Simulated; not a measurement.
# Lattice vibrations of W along high-symmetry lines

Tungsten (W) in the cubic space group Im3̄m; a = 3.136 Å. Frequencies computed with LDA by linear response on a 4 × 4 × 4 mesh of wavevectors (a plane-wave cutoff of 420 eV and 20 × 20 × 20 k-points), at the computed lattice constants. The density of states is smoothed a little.

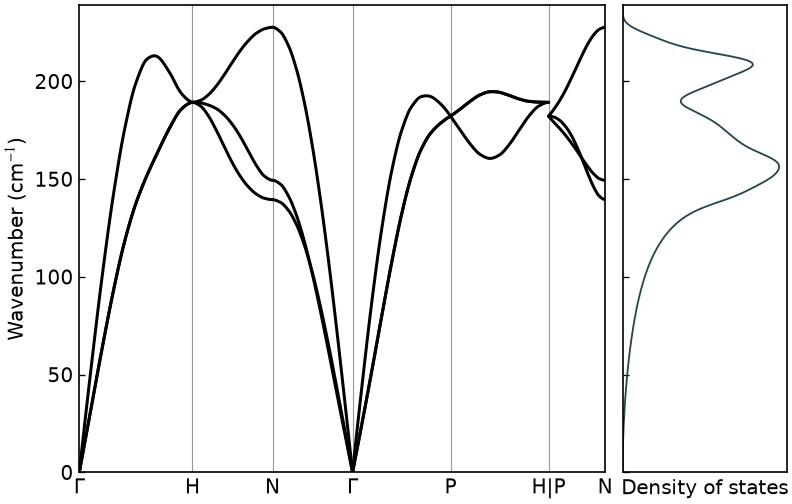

The top of the dispersion is 228 cm⁻¹, reached at N. Half of the modes lie below 162 cm⁻¹. Along Γ–H, for example, the two lowest branches coincide: they are the transverse acoustic pair, which reaches 189 cm⁻¹ at H. With these modes the heat capacity at 300 K is 95 % of the Dulong–Petit value. The zero-point energy comes to 30.3 meV per atom.

```
point  frequencies (cm⁻¹)
    Γ            0.0 (3×)
    H            189 (3×)
    N       140, 149, 228
    P            182 (3×)
```

The run (DFPT phonons, LDA, W, 1 atom, k-mesh 20×20×20, cutoff 420 eV, q-mesh 4×4×4) took 68 s on 8 threads of Arm Neoverse V1, shared host.
